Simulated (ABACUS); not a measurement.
# Band-structure run of Au

System: Au (Fm-3m, 1 atom in the cell).
Method: Kohn-Sham DFT of a periodic cell, BP86, SPMS ONCV 1.0 PBE, no spin polarisation (ABACUS 3.10.1).

The structure derives from an entry of the Crystallography Open Database. It belongs to a series of runs on one base structure; here: bands on the converged density.

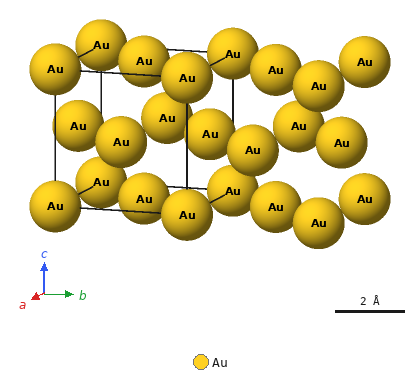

Fig. 1: The input geometry (spheres-only view of the cell 4 times as large as that of the calculation, set on its symmetry axes, repeated 1 × 2 × 1, seen slightly off an axis).

## Input file
```
INPUT_PARAMETERS
suffix              Au
calculation         nscf
basis_type          pw
pseudo_dir          ./
symmetry            -1
dft_functional      GGA_X_B88+GGA_C_P86
ecutwfc             76.0
pseudo_rcut         10
nspin               1
nbands              20
ks_solver           dav
smearing_method     fd
smearing_sigma      0.00367493
scf_thr             1e-08
scf_nmax            100
mixing_type         broyden
mixing_beta         0.7
init_chg            file
pw_diag_thr         1e-07
out_band            1
kpar                4
```

## File STRU
```
ATOMIC_SPECIES
Au 196.9666 79_Au_19_2.4_2.5_pbe_n_v1.0.upf

LATTICE_CONSTANT
1.8897261246

LATTICE_VECTORS
2.8779246000 0.0000000000 0.0000000000
1.4389623000 2.4923558138 0.0000000000
1.4389623000 0.8307852713 2.3498155961

ATOMIC_POSITIONS
Direct

Au
0.0
1
0.0000000000 0.0000000000 0.0000000000 1 1 1
```

## File KPT
```
K_POINTS
12
Line
0.00000000 0.00000000 0.00000000 10 // G
0.50000000 0.00000000 0.50000000 10 // X
0.50000000 0.25000000 0.75000000 10 // W
0.37500000 0.37500000 0.75000000 10 // K
0.00000000 0.00000000 0.00000000 10 // G
0.50000000 0.50000000 0.50000000 10 // L
0.62500000 0.25000000 0.62500000 10 // U
0.50000000 0.25000000 0.75000000 10 // W
0.50000000 0.50000000 0.50000000 10 // L
0.37500000 0.37500000 0.75000000 1 // K
0.62500000 0.25000000 0.62500000 10 // U
0.50000000 0.00000000 0.50000000 1 // X
```

Machine: 4 threads of AMD EPYC (Zen 4), 16 GiB of memory available, shared host.

Launched with:
```bash
OMP_NUM_THREADS=1 mpirun -np 4 abacus > log
```

## The program's output
```
ABACUS v3.10.1

               Atomic-orbital Based Ab-initio Computation at UStc

 ------------------------------------------------------------------------------------

 READING GENERAL INFORMATION
                           global_out_dir = OUT.Au/
                           global_in_card = INPUT
                               pseudo_dir = ./
                              orbital_dir =
                                    DSIZE = 4
                                    GSIZE = 1

 READING UNITCELL INFORMATION
                                    ntype = 1
                  lattice constant (Bohr) = 1.88973
              lattice constant (Angstrom) = 1

 READING ATOM TYPE 1
                               atom label = Au
                      L=0, number of zeta = 1
                      L=1, number of zeta = 1
                      L=2, number of zeta = 1
             number of atom for this type = 1

                        TOTAL ATOM NUMBER = 1
DIRECT COORDINATES
    atom                   x                   y                   z     mag                  vx                  vy                  vz
taud_Au1            0.0000000000        0.0000000000        0.0000000000  0.0000        0.0000000000        0.0000000000        0.0000000000

                          Volume (Bohr^3) = 113.742
                             Volume (A^3) = 16.8548

 Lattice vectors: (Cartesian coordinate: in unit of a_0)
             +2.87792                  +0                  +0
             +1.43896            +2.49236                  +0
             +1.43896           +0.830785            +2.34982
 Reciprocal vectors: (Cartesian coordinate: in unit of 2 pi/a_0)
            +0.347473           -0.200613           -0.141855
                   -0           +0.401227           -0.141855
                   +0                  -0           +0.425565
 The esolver type has been set to : ksdft_pw

                PAO radial cut off (Bohr) = 10

 Read in pseudopotential file is 79_Au_19_2.4_2.5_pbe_n_v1.0.upf
                     pseudopotential type = NC
          exchange-correlation functional = PBE
                 nonlocal core correction = 1
                        valence electrons = 19
                                     lmax = 3
                           number of zeta = 4
                     number of projectors = 7
                           L of projector = 0
                           L of projector = 0
                           L of projector = 1
                           L of projector = 1
                           L of projector = 2
                           L of projector = 2
                           L of projector = 3
 XC functional updated to : GGA_X_B88+GGA_C_P86
          exchange-correlation functional = GGA_X_B88+GGA_C_P86
     initial pseudo atomic orbital number = 10

 SETUP THE ELECTRONS NUMBER
            electron number of element Au = 19
      total electron number of element Au = 19
            AUTOSET number of electrons:  = 19
                           occupied bands = 10
                                   NBANDS = 20
                                   NLOCAL = 9

%%%%%%%%%%%%%%%%%%%%%%%%%%%%%%%%%%%%%%%%%%%%%%%%%%%%%%%%%%%%%%%%%%%%%%%%%%%%%%%%%%%%%%%%%%%%%%%%%%%%%%%%%%
 Warning: the number of valence electrons in pseudopotential > 11 for Au: [Xe] 4f14 5d10 6s1
 Pseudopotentials with additional electrons can yield (more) accurate outcomes, but may be less efficient.
 If you're confident that your chosen pseudopotential is appropriate, you can safely ignore this warning.
%%%%%%%%%%%%%%%%%%%%%%%%%%%%%%%%%%%%%%%%%%%%%%%%%%%%%%%%%%%%%%%%%%%%%%%%%%%%%%%%%%%%%%%%%%%%%%%%%%%%%%%%%%

 SETUP THE PLANE WAVE BASIS
 energy cutoff for charge/potential (unit:Ry) = 304
            fft grid for charge/potential = [ 32, 32, 32 ]
                        fft grid division = [ 1, 1, 1 ]
        big fft grid for charge/potential = [ 32, 32, 32 ]
                                     nbxx = 32768
                                     nrxx = 32768

 SETUP PLANE WAVES FOR CHARGE/POTENTIAL
                    number of plane waves = 10081
                         number of sticks = 613

 PARALLEL PW FOR CHARGE/POTENTIAL
     PROC   COLUMNS(POT)             PW
        1            613          10081
 --------------- sum -------------------
        1            613          10081
                            number of |g| = 153
                                  max |g| = 27.2866
                                  min |g| = 0

----------- Double Check Mixing Parameters Begin ------------
mixing_type: broyden
mixing_beta: 0.7
mixing_gg0: 1
mixing_gg0_min: 0.1
mixing_ndim: 8
----------- Double Check Mixing Parameters End ------------

 SETUP K-POINTS
                                    nspin = 1
                                   nkstot = 102
K-POINTS DIRECT COORDINATES
 KPOINTS    DIRECT_X    DIRECT_Y    DIRECT_Z  WEIGHT
       1  0.00000000  0.00000000  0.00000000  1.0000
       2  0.05000000  0.00000000  0.05000000  1.0000
       3  0.10000000  0.00000000  0.10000000  1.0000
       4  0.15000000  0.00000000  0.15000000  1.0000
       5  0.20000000  0.00000000  0.20000000  1.0000
       6  0.25000000  0.00000000  0.25000000  1.0000
       7  0.30000000  0.00000000  0.30000000  1.0000
       8  0.35000000  0.00000000  0.35000000  1.0000
       9  0.40000000  0.00000000  0.40000000  1.0000
      10  0.45000000  0.00000000  0.45000000  1.0000
      11  0.50000000  0.00000000  0.50000000  1.0000
      12  0.50000000  0.02500000  0.52500000  1.0000
      13  0.50000000  0.05000000  0.55000000  1.0000
      14  0.50000000  0.07500000  0.57500000  1.0000
      15  0.50000000  0.10000000  0.60000000  1.0000
      16  0.50000000  0.12500000  0.62500000  1.0000
      17  0.50000000  0.15000000  0.65000000  1.0000
      18  0.50000000  0.17500000  0.67500000  1.0000
      19  0.50000000  0.20000000  0.70000000  1.0000
      20  0.50000000  0.22500000  0.72500000  1.0000
      21  0.50000000  0.25000000  0.75000000  1.0000
      22  0.48750000  0.26250000  0.75000000  1.0000
      23  0.47500000  0.27500000  0.75000000  1.0000
      24  0.46250000  0.28750000  0.75000000  1.0000
      25  0.45000000  0.30000000  0.75000000  1.0000
      26  0.43750000  0.31250000  0.75000000  1.0000
      27  0.42500000  0.32500000  0.75000000  1.0000
      28  0.41250000  0.33750000  0.75000000  1.0000
      29  0.40000000  0.35000000  0.75000000  1.0000
      30  0.38750000  0.36250000  0.75000000  1.0000
[... 72 further k points ...]

           k-point number in this process = 26
       minimum distributed K point number = 25

[... K-POINTS CARTESIAN COORDINATES: 26 rows ...]

[... K-POINTS DIRECT COORDINATES: 26 rows ...]

 SETUP PLANE WAVES FOR WAVE FUNCTIONS
     energy cutoff for wavefunc (unit:Ry) = 76
              fft grid for wave functions = [ 32, 32, 32 ]
                    number of plane waves = 1687
                         number of sticks = 187

 PARALLEL PW FOR WAVE FUNCTIONS
     PROC   COLUMNS(POT)             PW
        1            187           1687
 --------------- sum -------------------
        1            187           1687

 SETUP NONLOCAL PSEUDOPOTENTIALS IN PLANE WAVE BASIS
 Au non-local projectors:
 projector 1 L=0
 projector 2 L=0
 projector 3 L=1
 projector 4 L=1
 projector 5 L=2
 projector 6 L=2
 projector 7 L=3
      TOTAL NUMBER OF NONLOCAL PROJECTORS = 25

 Init Non-Local PseudoPotential table :
 Init Non-Local-Pseudopotential done.

                                     npwx = 1295

 Make real space PAO into reciprocal space.
       max mesh points in Pseudopotential = 1001
     dq(describe PAO in reciprocal space) = 0.01
                                    max q = 1050

 number of pseudo atomic orbitals for Au is 4
WARNING: norm of atomic wavefunction # 4 of atomic type Au is 0.999951, renormalized

 -------------------------------------------
 NONSELF-CONSISTENT
 -------------------------------------------
                                 init_chg = file
 try to read charge from file
 Read in the charge density: OUT.Au//Au-CHARGE-DENSITY.restart

 PW ALGORITHM --------------- ION=   1  ELEC=   1--------------------------------
 k(1/102) Iter steps (avg)=10 threshold=1e-07
 k(2/102) Iter steps (avg)=9 threshold=1e-07
 k(3/102) Iter steps (avg)=11 threshold=1e-07
 k(4/102) Iter steps (avg)=20 threshold=1e-07
 k(5/102) Iter steps (avg)=12 threshold=1e-07
 k(6/102) Iter steps (avg)=10 threshold=1e-07
 k(7/102) Iter steps (avg)=10 threshold=1e-07
 k(8/102) Iter steps (avg)=10 threshold=1e-07
 k(9/102) Iter steps (avg)=10 threshold=1e-07
 k(10/102) Iter steps (avg)=14 threshold=1e-07
 k(11/102) Iter steps (avg)=14 threshold=1e-07
 k(12/102) Iter steps (avg)=14 threshold=1e-07
 k(13/102) Iter steps (avg)=16 threshold=1e-07
 k(14/102) Iter steps (avg)=14 threshold=1e-07
 k(15/102) Iter steps (avg)=13 threshold=1e-07
 k(16/102) Iter steps (avg)=13 threshold=1e-07
 k(17/102) Iter steps (avg)=13 threshold=1e-07
 k(18/102) Iter steps (avg)=14 threshold=1e-07
 k(19/102) Iter steps (avg)=13 threshold=1e-07
 k(20/102) Iter steps (avg)=10 threshold=1e-07
 k(21/102) Iter steps (avg)=11 threshold=1e-07
 k(22/102) Iter steps (avg)=10 threshold=1e-07
 k(23/102) Iter steps (avg)=10 threshold=1e-07
 k(24/102) Iter steps (avg)=12 threshold=1e-07
 k(25/102) Iter steps (avg)=15 threshold=1e-07
 k(26/102) Iter steps (avg)=19 threshold=1e-07
[... levels at 26 k points of this process ...]

 Density error is 0.00000000000
                          Error Threshold = 1.00000000000e-07
----------------------------------------------------------
     Energy           Rydberg                 eV
----------------------------------------------------------
 E_KohnSham     -287.1154897869      -3906.4066451623
 E_KS(sigma->0) -287.1154026795      -3906.4054600061
 E_Harris       -287.1154897869      -3906.4066451623
 E_band         -13.8612225493       -188.5916079172
 E_one_elec     -71.9746247842       -979.2650084769
 E_Hartree      47.2154442606        642.3990755452
 E_xc           -47.1571588156       -641.6060613825
 E_Ewald        -215.1989762330      -2927.9322805357
 E_entropy(-TS) -0.0001742147        -0.0023703124
 E_descf        0.0000000000         0.0000000000
 E_exx          0.0000000000         0.0000000000
 E_Fermi        1.7317143528         23.5611825066
----------------------------------------------------------

 charge density convergence is achieved
 final etot is -3906.4066452 eV
 EFERMI = 23.561182507 eV

 STATE ENERGY(eV) AND OCCUPATIONS    NSPIN == 1
 1/26 kpoint (Cartesian) = 0.0000 0.0000 0.0000 (1243 pws)
       1       -84.0477      0.0196078
       2       -35.2887      0.0196078
       3       -35.2887      0.0196078
       4       -35.2887      0.0196078
       5        11.5500      0.0196078
       6        16.8119      0.0196078
       7        16.8119      0.0196078
       8        16.8119      0.0196078
       9        18.3675      0.0196078
      10        18.3675      0.0196078
      11        36.1067        0.00000
      12        40.0920        0.00000
      13        40.0920        0.00000
      14        40.0920        0.00000
      15        45.4348        0.00000
      16        49.7171        0.00000
      17        49.7171        0.00000
      18        49.7171        0.00000
      19        51.3141        0.00000
      20        51.3141        0.00000

 2/26 kpoint (Cartesian) = 0.017374 -0.010031 0.014186 (1251 pws)
       1       -84.0473      0.0196078
       2       -35.2942      0.0196078
       3       -35.2909      0.0196078
       4       -35.2909      0.0196078
       5        11.6685      0.0196078
       6        16.7496      0.0196078
       7        16.8655      0.0196078
       8        16.8655      0.0196078
       9        18.3005      0.0196078
      10        18.3941      0.0196078
      11        36.2549        0.00000
      12        39.7112        0.00000
      13        40.0333        0.00000
      14        40.0333        0.00000
      15        46.1781        0.00000
      16        48.4887        0.00000
      17        48.4887        0.00000
      18        49.8003        0.00000
      19        50.1450        0.00000
      20        52.6843        0.00000

 3/26 kpoint (Cartesian) = 0.034747 -0.020061 0.028371 (1287 pws)
       1       -84.0461      0.0196078
       2       -35.3101      0.0196078
       3       -35.2972      0.0196078
       4       -35.2972      0.0196078
       5        12.0178      0.0196078
       6        16.5728      0.0196078
       7        17.0250      0.0196078
       8        17.0250      0.0196078
       9        18.1126      0.0196078
      10        18.4719      0.0196078
      11        36.6815        0.00000
      12        38.9886        0.00000
      13        39.7611        0.00000
      14        39.7611        0.00000
      15        47.1043        0.00000
      16        47.1043        0.00000
      17        47.2814        0.00000
      18        48.3346        0.00000
      19        50.0542        0.00000
      20        54.5735        0.00000

 4/26 kpoint (Cartesian) = 0.052121 -0.030092 0.042557 (1295 pws)
       1       -84.0443      0.0196078
       2       -35.3348      0.0196078
       3       -35.3070      0.0196078
       4       -35.3070      0.0196078
       5        12.5750      0.0196078
       6        16.3090      0.0196078
       7        17.2860      0.0196078
       8        17.2860      0.0196078
       9        17.8468      0.0196078
      10        18.5950      0.0196078
      11        37.3357        0.00000
      12        38.3684        0.00000
      13        39.0606        0.00000
      14        39.0606        0.00000
      15        44.5650        0.00000
      16        46.4022        0.00000
      17        46.4022        0.00000
      18        50.4921        0.00000
      19        50.5234        0.00000
      20        55.6221        0.00000

 5/26 kpoint (Cartesian) = 0.069495 -0.040123 0.056742 (1295 pws)
       1       -84.0419      0.0196078
       2       -35.3656      0.0196078
       3       -35.3194      0.0196078
       4       -35.3194      0.0196078
       5        13.2843      0.0196078
       6        15.9940      0.0196078
       7        17.5889      0.0196078
       8        17.6397      0.0196078
       9        17.6397      0.0196078
      10        18.7536      0.0196078
      11        37.8789        0.00000
      12        37.8789        0.00000
      13        37.9822        0.00000
      14        38.1419        0.00000
      15        41.5828        0.00000
      16        46.5376        0.00000
      17        46.5376        0.00000
      18        51.1354        0.00000
      19        53.2030        0.00000
      20        54.0689        0.00000

 6/26 kpoint (Cartesian) = 0.086868 -0.050153 0.070928 (1283 pws)
       1       -84.0394      0.0196078
       2       -35.3995      0.0196078
       3       -35.3331      0.0196078
       4       -35.3331      0.0196078
       5        14.0110      0.0196078
       6        15.6648      0.0196078
       7        17.5082      0.0196078
       8        18.0709      0.0196078
       9        18.0709      0.0196078
      10        18.9342      0.0196078
      11        36.4297        0.00000
      12        36.4297        0.00000
      13        37.6941        0.00000
      14        38.7975        0.00000
      15        39.0103        0.00000
      16        47.3513        0.00000
      17        47.3513        0.00000
      18        52.0088        0.00000
      19        52.6071        0.00000
      20        55.6808        0.00000

[... levels at 20 further k points ...]

 --------------------------------------------
 !FINAL_ETOT_IS -3906.406645162333 eV
 --------------------------------------------

 Output bands in file: OUT.Au/BANDS_1.dat
```

## Standard output
```
ABACUS v3.10.1

               Atomic-orbital Based Ab-initio Computation at UStc

 dft_functional readin is: GGA_X_B88+GGA_C_P86
 dft_functional in pseudopot file is: PBE
 Please make sure this is what you need

%%%%%%%%%%%%%%%%%%%%%%%%%%%%%%%%%%%%%%%%%%%%%%%%%%%%%%%%%%%%%%%%%%%%%%%%%%%%%%%%%%%%%%%%%%%%%%%%%%%%%%%%%
 Warning: the number of valence electrons in pseudopotential > 11 for Au: [Xe] 4f14 5d10 6s1
 Pseudopotentials with additional electrons can yield (more) accurate outcomes, but may be less efficient.
 If you're confident that your chosen pseudopotential is appropriate, you can safely ignore this warning.
%%%%%%%%%%%%%%%%%%%%%%%%%%%%%%%%%%%%%%%%%%%%%%%%%%%%%%%%%%%%%%%%%%%%%%%%%%%%%%%%%%%%%%%%%%%%%%%%%%%%%%%%%

 UNIFORM GRID DIM        : 32 * 32 * 32
 UNIFORM GRID DIM(BIG)   : 32 * 32 * 32
func,idGGA_X_B88 106
func,idGGA_C_P86 132
 ---------------------------------------------------------
 ---------------------------------------------------------
 SPIN    KPOINTS         PROCESSORS  THREADS
 1       102             4           4
 ---------------------------------------------------------
 Use plane wave basis
 ---------------------------------------------------------
 ELEMENT NATOM       XC
 Au      1
 ---------------------------------------------------------
 Initial plane wave basis and FFT box
 ---------------------------------------------------------
 -------------------------------------------
 NONSELF-CONSISTENT :
 -------------------------------------------
 START CHARGE      : file
 ITER       ETOT/eV          EDIFF/eV         DRHO     TIME/s
 DA1     -3.90640665e+03   0.00000000e+00   0.0000e+00   2.24
```

## Key numbers

```tsv
quantity	value
outcome	converged
space group (tolerance 0.01 Å)	Fm-3m (225)
electrons treated	19
Fermi energy of the self-consistent step	21.548 eV
wall time	2.8 s (CPU time 11 s)
peak memory	0.36 GiB
```

Spin–orbit coupling is left out, which matters for Au.
